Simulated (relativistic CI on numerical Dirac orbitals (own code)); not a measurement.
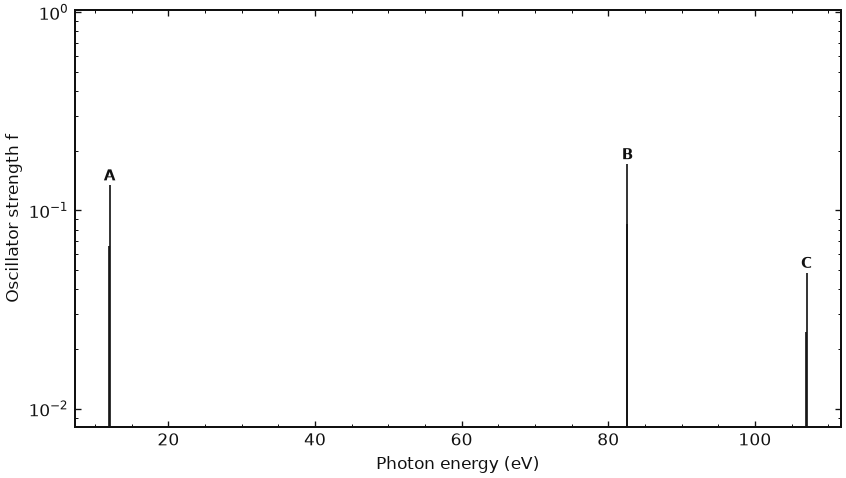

The plot shows absorption lines from the lowest level (oscillator strengths f) for O VI (O⁵⁺). Computed by relativistic configuration interaction, KLI exchange-only orbitals, Breit term, model QED, valence Slater integrals scaled by 0.8, configurations shifted onto measured levels (radial Dirac CI code).

Assign the lettered lines.

A: 2p ²P°₃/₂ ← 2s ²S₁/₂, 12.01 eV, f = 0.13; B: 3p ²P°₃/₂ ← 2s ²S₁/₂, 82.61 eV, f = 0.17; C: 4p ²P°₃/₂ ← 2s ²S₁/₂, 107.0 eV, f = 0.048. The strongest, B, lies in the extreme ultraviolet region.

Limits of the model: shifts are fitted to measured levels, configurations with none paired borrow a shift and can be misplaced by tens of thousands of cm⁻¹; one shift a configuration: terms inside it, and wavelengths, can be off by thousands of cm⁻¹; only a limited list of configurations is included, so lower levels can be missing.

Cost: the calculation behind this needed 0.67 s (wall time) on one thread of Intel Xeon 6975P-C (Granite Rapids). The host was shared with other jobs, which can slow a run.
